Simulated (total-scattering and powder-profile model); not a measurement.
# How small particles of Al₃BC₃ scatter

Al₃BC₃ in the hexagonal space group P6₃/mmc, with a = 3.427 Å and c = 15.888 Å (computed by DFT). The scattering of X-rays by spheres cut from this crystal, 2, 2.4 and 3.6 nm across, was summed over all pairs of atoms (Debye's formula). The particles keep the crystal's positions; real surfaces would relax.

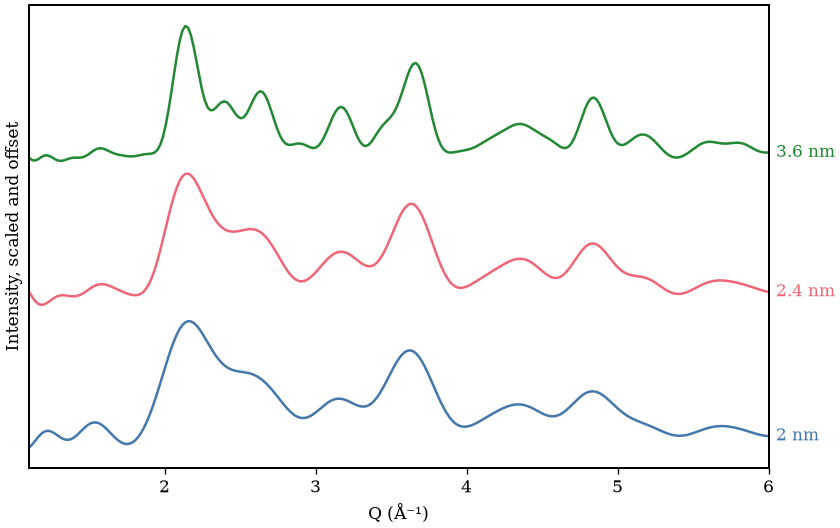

The strongest peak of the largest particle stands at 2.14 Å⁻¹. Its width at half height, counted from the valleys beside it, shrinks from 0.31 Å⁻¹ at 2.4 nm to 0.18 Å⁻¹ at 3.6 nm. A sphere of diameter D gives peaks about 7/D wide, 0.19 Å⁻¹ for 3.6 nm. The smallest particle has only 369 atoms, the largest 2108. With so few, the lines of the crystal become broad humps. The run says nothing on whether this crystal structure is the stable one.
